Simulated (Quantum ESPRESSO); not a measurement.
The P K edge of atom 2 in ErP (Fm-3m), with 6 Er at 2.80 Å (octahedral, site symmetry m-3m), was computed in 4 ways: excited-electron core hole (neutral cell), full core hole (charged cell), half core hole and no core hole. Program and functional: Quantum ESPRESSO XSpectra, PBEsol, without spin-orbit coupling, Lorentzian half width 0.4 eV; cells of 2 and 8 atoms (the run without a hole in the smaller).

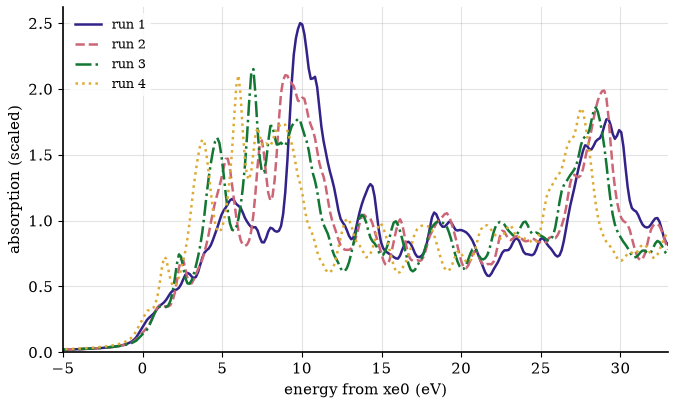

Each run is counted from its own lowest empty level or Fermi level and scaled to a mean of 1 over its first 20 eV.

Which run is which?

Run 1: no core hole (area from −2 to 6 eV 4.0, main maxima 5.6 eV (1.16), 9.9 eV (2.50), 14.3 eV (1.28) and 18.3 eV (1.06)). Run 2: half core hole (area from −2 to 6 eV 4.4, main maxima 2.4 eV (0.71), 5.4 eV (1.47), 7.5 eV (1.61), 9.0 eV (2.10) and 19.1 eV (1.06)). Run 3: full core hole (charged cell) (area from −2 to 6 eV 4.7, main maxima 2.3 eV (0.74), 4.7 eV (1.63), 7.0 eV (2.15), 8.2 eV (1.72) and 9.8 eV (1.77)). Run 4: excited-electron core hole (neutral cell) (area from −2 to 6 eV 5.8, main maxima 1.3 eV (0.72), 3.8 eV (1.62), 6.0 eV (2.10), 7.2 eV (1.71) and 8.8 eV (1.74)). With each curve scaled to its own mean, the area from −2 to 6 eV with the hole is 4.7 against 4.0, and the centre of weight from −1 to 20 eV moves by -0.7 eV: the hole pulls the absorber's empty states down.

Measured cost of this study's runs, whether or not they are used above (PBEsol, ErP, cutoff 40 Ry), all on 4 MPI ranks of Arm Neoverse V1, shared host:

| program | run | atoms | k-mesh | core hole | wall time |
| --- | --- | --- | --- | --- | --- |
| Quantum ESPRESSO's pw.x | SCF | 2 | 8×8×8 | – | 4 s |
| Quantum ESPRESSO's xspectra.x | absorption spectrum | 2 | 9×9×9 | – | 26 s |
| Quantum ESPRESSO's pw.x | SCF | 8 | 5×5×5 | XCH | 21 s |
| Quantum ESPRESSO's xspectra.x | absorption spectrum | 8 | 5×5×5 | XCH | 57 s |
| Quantum ESPRESSO's pw.x | SCF | 8 | 5×5×5 | FCH | 23 s |
| Quantum ESPRESSO's xspectra.x | absorption spectrum | 8 | 5×5×5 | FCH | 57 s |
| Quantum ESPRESSO's pw.x | SCF | 8 | 5×5×5 | HCH | 23 s |
| Quantum ESPRESSO's xspectra.x | absorption spectrum | 8 | 5×5×5 | HCH | 58 s |

Each time is that of one step. Some steps read the files of earlier runs, which need not all be listed here.

[Hosts, paths, dates, database ids (printed as entryN), source tags and the programs' standing remarks are cut or masked in the printed files.]

[Lists of maxima count a maximum above −3 eV only where it reaches 4 % of the highest in the window and stands out from its surroundings by 2 % of it (1.5 % where it reaches 55 %); shoulders and weaker maxima are passed over, and of the rest the first, up to two pre-edge ones and the few strongest are named.]

[This study's Quantum ESPRESSO runs used version 7.5.]
